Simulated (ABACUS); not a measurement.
# Run report: LaP, band-structure run (part 1 of 2)

- system: LaP (2 atoms in the cell)
- method: Kohn-Sham DFT of a periodic cell, PBEsol, PseudoDojo NC SR 0.4.1 PBE standard, no spin polarisation (ABACUS 3.10.1)

The structure derives from an entry of the Crystallography Open Database.

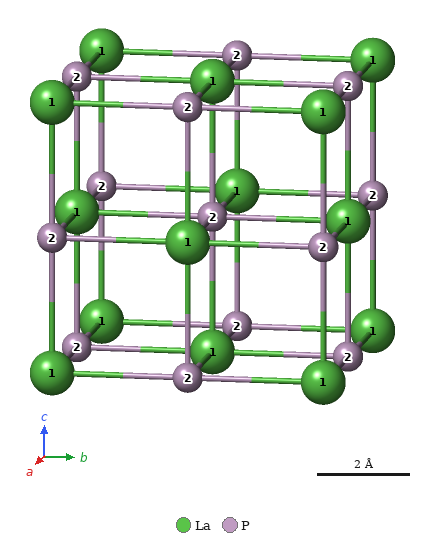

Figure 1. The structure as given in the input (ball-and-stick view of the cell 4 times as large as that of the calculation, set on its symmetry axes, seen slightly off an axis; atoms are numbered from 1 in the order of the input). An atom can appear more than once, as a periodic image. Near neighbours in the periodic cell (some may lie outside the picture): La has 6 P at 3.01 Å; P has 6 La at 3.01 Å.

The input:
```
INPUT_PARAMETERS
suffix              LaP
calculation         scf
basis_type          pw
pseudo_dir          ./
latname             fcc
symmetry            1
dft_functional      pbesol
ecutwfc             111
pseudo_rcut         7
nspin               1
nbands              18
ks_solver           dav
smearing_method     fd
smearing_sigma      0.00367493
scf_thr             1e-08
scf_nmax            100
mixing_type         broyden
mixing_beta         0.7
cal_force           1
cal_stress          1
out_chg             1
kpar                4
```

File STRU:
```
ATOMIC_SPECIES
La 138.9055 La.upf
P 30.9738 P.upf

LATTICE_CONSTANT
11.3855999009

ATOMIC_POSITIONS
Direct

La
0.0
1
0.0000000000 0.0000000000 0.0000000000 1 1 1

P
0.0
1
0.5000000000 0.5000000000 0.5000000000 1 1 1
```

File KPT:
```
K_POINTS
0
Gamma
6 6 6 0 0 0
```

Hardware: 4 threads of Intel Xeon (Granite Rapids), 64 GiB of memory available, shared host.

Launched with:
```bash
OMP_NUM_THREADS=1 mpirun -np 4 abacus > log
```

Output:
```
ABACUS v3.10.1

               Atomic-orbital Based Ab-initio Computation at UStc

 ------------------------------------------------------------------------------------

 READING GENERAL INFORMATION
                           global_out_dir = OUT.LaP/
                           global_in_card = INPUT
                               pseudo_dir = ./
                              orbital_dir =
                                    DSIZE = 4
                                    GSIZE = 1

 READING UNITCELL INFORMATION
                                    ntype = 2
                  lattice constant (Bohr) = 11.3856
              lattice constant (Angstrom) = 6.025

 READING ATOM TYPE 1
                               atom label = La
                      L=0, number of zeta = 1
                      L=1, number of zeta = 1
                      L=2, number of zeta = 1
             number of atom for this type = 1

 READING ATOM TYPE 2
                               atom label = P
                      L=0, number of zeta = 1
                      L=1, number of zeta = 1
                      L=2, number of zeta = 1
             number of atom for this type = 1

                        TOTAL ATOM NUMBER = 2
DIRECT COORDINATES
    atom                   x                   y                   z     mag                  vx                  vy                  vz
taud_La1            0.0000000000        0.0000000000        0.0000000000  0.0000        0.0000000000        0.0000000000        0.0000000000
taud_P1            0.5000000000        0.5000000000        0.5000000000  0.0000        0.0000000000        0.0000000000        0.0000000000

                          Volume (Bohr^3) = 368.984
                             Volume (A^3) = 54.6778

 Lattice vectors: (Cartesian coordinate: in unit of a_0)
                 -0.5                  +0                +0.5
                   +0                +0.5                +0.5
                 -0.5                +0.5                  +0
 Reciprocal vectors: (Cartesian coordinate: in unit of 2 pi/a_0)
                   -1                  -1                  +1
                   +1                  +1                  +1
                   -1                  +1                  -1
 The esolver type has been set to : ksdft_pw

                PAO radial cut off (Bohr) = 7

 Read in pseudopotential file is La.upf
                     pseudopotential type = NC
          exchange-correlation functional = PBE
                 nonlocal core correction = 1
                        valence electrons = 11
                                     lmax = 3
                           number of zeta = 4
                     number of projectors = 8
                           L of projector = 0
                           L of projector = 0
                           L of projector = 1
                           L of projector = 1
                           L of projector = 2
                           L of projector = 2
                           L of projector = 3
                           L of projector = 3
 XC functional updated to : pbesol
          exchange-correlation functional = PBESOL
                PAO radial cut off (Bohr) = 7

 Read in pseudopotential file is P.upf
                     pseudopotential type = NC
          exchange-correlation functional = PBE
                 nonlocal core correction = 1
                        valence electrons = 5
                                     lmax = 2
                           number of zeta = 2
                     number of projectors = 6
                           L of projector = 0
                           L of projector = 0
                           L of projector = 1
                           L of projector = 1
                           L of projector = 2
                           L of projector = 2
 XC functional updated to : pbesol
          exchange-correlation functional = PBESOL
     initial pseudo atomic orbital number = 14

 SETUP THE ELECTRONS NUMBER
            electron number of element La = 11
      total electron number of element La = 11
             electron number of element P = 5
       total electron number of element P = 5
            AUTOSET number of electrons:  = 16
                           occupied bands = 8
                                   NBANDS = 18
                                   NLOCAL = 18

%%%%%%%%%%%%%%%%%%%%%%%%%%%%%%%%%%%%%%%%%%%%%%%%%%%%%%%%%%%%%%%%%%%%%%%%%%%%%%%%%%%%%%%%%%%%%%%%%%%%%%%%%%
 Warning: the number of valence electrons in pseudopotential > 3 for La: [Xe] 5d1 6s2
 Pseudopotentials with additional electrons can yield (more) accurate outcomes, but may be less efficient.
 If you're confident that your chosen pseudopotential is appropriate, you can safely ignore this warning.
%%%%%%%%%%%%%%%%%%%%%%%%%%%%%%%%%%%%%%%%%%%%%%%%%%%%%%%%%%%%%%%%%%%%%%%%%%%%%%%%%%%%%%%%%%%%%%%%%%%%%%%%%%

 SETUP THE PLANE WAVE BASIS
 energy cutoff for charge/potential (unit:Ry) = 444
            fft grid for charge/potential = [ 54, 54, 54 ]
                        fft grid division = [ 1, 1, 1 ]
        big fft grid for charge/potential = [ 54, 54, 54 ]
                                     nbxx = 157464
                                     nrxx = 157464

 SETUP PLANE WAVES FOR CHARGE/POTENTIAL
                    number of plane waves = 58119
                         number of sticks = 1969

 PARALLEL PW FOR CHARGE/POTENTIAL
     PROC   COLUMNS(POT)             PW
        1           1969          58119
 --------------- sum -------------------
        1           1969          58119
                            number of |g| = 489
                                  max |g| = 1456
                                  min |g| = 0

----------- Double Check Mixing Parameters Begin ------------
mixing_type: broyden
mixing_beta: 0.7
mixing_gg0: 1
mixing_gg0_min: 0.1
mixing_ndim: 8
----------- Double Check Mixing Parameters End ------------

 LATTICE VECTORS: (CARTESIAN COORDINATE: IN UNIT OF A0)
                 -0.5                  +0                +0.5
                   +0                +0.5                +0.5
                 -0.5                +0.5                  +0
                       right hand lattice = 1
                                   NORM_A = 0.707107
                                   NORM_B = 0.707107
                                   NORM_C = 0.707107
                           ALPHA (DEGREE) = 60
                           BETA  (DEGREE) = 60
                           GAMMA (DEGREE) = 60

 The lattice vectors have been changed (STRU_SIMPLE.cif)

(for optimal symmetric configuration:)
                             BRAVAIS TYPE = 3
                     BRAVAIS LATTICE NAME = 03. Cubic F (face-centered)
                                    ibrav = 3
                                    IBRAV = 3
                                  BRAVAIS = FACE CENTERED CUBIC
                       LATTICE CONSTANT A = 1
Original cell was already a primitive cell.
                        ROTATION MATRICES = 48
              PURE POINT GROUP OPERATIONS = 48
                   SPACE GROUP OPERATIONS = 48
                              POINT GROUP = O_h
               POINT GROUP IN SPACE GROUP = O_h

 SETUP K-POINTS
                                    nspin = 1
                   Input type of k points = Monkhorst-Pack(Gamma)
                                   nkstot = 216
                       right hand lattice = 1
(for reciprocal lattice: )
                             BRAVAIS TYPE = 2
                     BRAVAIS LATTICE NAME = 02. Cubic I (body-centered)
                                    ibrav = 2
                       right hand lattice = 1
(for k-lattice: )
                             BRAVAIS TYPE = 2
                     BRAVAIS LATTICE NAME = 02. Cubic I (body-centered)
                                    ibrav = 2
                       right hand lattice = 1
                        ROTATION MATRICES = 48
                               nkstot_ibz = 16
K-POINTS REDUCTION ACCORDING TO SYMMETRY
     IBZ    DIRECT_X    DIRECT_Y    DIRECT_Z  WEIGHT  ibz2bz
       1  0.00000000  0.00000000  0.00000000  0.0046       0
       2  0.16666667  0.16666667  0.16666667  0.0370       1
       3  0.33333333  0.33333333  0.33333333  0.0370       2
       4  0.50000000  0.50000000  0.50000000  0.0185       3
       5  0.16666667  0.16666667  0.00000000  0.0278       7
       6  0.33333333  0.33333333  0.16666667  0.1111       8
       7  0.50000000  0.50000000  0.33333333  0.1111       9
       8  0.50000000  0.33333333  0.33333333  0.1111      10
       9  0.33333333  0.16666667  0.16666667  0.0556      11
      10  0.33333333  0.33333333  0.00000000  0.0278      14
      11  0.50000000  0.50000000  0.16666667  0.1111      15
      12 -0.33333333  0.33333333  0.33333333  0.0556      16
      13  0.50000000  0.50000000  0.00000000  0.0139      21
      14  0.50000000  0.33333333  0.16666667  0.1111      51
      15  0.50000000  0.33333333 -0.33333333  0.1111      52
      16  0.50000000  0.33333333 -0.16666667  0.0556      58

                               nkstot now = 16
[... K-POINTS DIRECT COORDINATES: 16 rows ...]

           k-point number in this process = 4
       minimum distributed K point number = 4
[... stars of the k points ...]

[... K-POINTS CARTESIAN COORDINATES: 4 rows ...]

[... K-POINTS DIRECT COORDINATES: 4 rows ...]

 SETUP PLANE WAVES FOR WAVE FUNCTIONS
     energy cutoff for wavefunc (unit:Ry) = 111
              fft grid for wave functions = [ 54, 54, 54 ]
                    number of plane waves = 8363
                         number of sticks = 547

 PARALLEL PW FOR WAVE FUNCTIONS
     PROC   COLUMNS(POT)             PW
        1            547           8363
 --------------- sum -------------------
        1            547           8363

 SETUP NONLOCAL PSEUDOPOTENTIALS IN PLANE WAVE BASIS
 La non-local projectors:
 projector 1 L=0
 projector 2 L=0
 projector 3 L=1
 projector 4 L=1
 projector 5 L=2
 projector 6 L=2
 projector 7 L=3
 projector 8 L=3
 P non-local projectors:
 projector 1 L=0
 projector 2 L=0
 projector 3 L=1
 projector 4 L=1
 projector 5 L=2
 projector 6 L=2
      TOTAL NUMBER OF NONLOCAL PROJECTORS = 50

 Init Non-Local PseudoPotential table :
 Init Non-Local-Pseudopotential done.

                                     npwx = 7391

 Make real space PAO into reciprocal space.
       max mesh points in Pseudopotential = 701
     dq(describe PAO in reciprocal space) = 0.01
                                    max q = 1269

 number of pseudo atomic orbitals for La is 4
WARNING: norm of atomic wavefunction # 2 of atomic type La is 0.999998, renormalized
WARNING: norm of atomic wavefunction # 3 of atomic type La is 0.993156, renormalized
WARNING: norm of atomic wavefunction # 4 of atomic type La is 0.96725, renormalized

 number of pseudo atomic orbitals for P is 2
WARNING: norm of atomic wavefunction # 1 of atomic type P is 0.999978, renormalized
WARNING: norm of atomic wavefunction # 2 of atomic type P is 0.998948, renormalized

 -------------------------------------------
 SELF-CONSISTENT
 -------------------------------------------
                                 init_chg = atomic

 PW ALGORITHM --------------- ION=   1  ELEC=   1--------------------------------

 Notice: Threshold on eigenvalues was too large.
 hsover_error=0.16 > DRHO=0.121378
 Origin diag ethr = 0.01
 New diag ethr = 0.00075861

 Density error is 0.117634285479
                          Error Threshold = 0.000758610276076
----------------------------------------------------------
     Energy           Rydberg                 eV
```
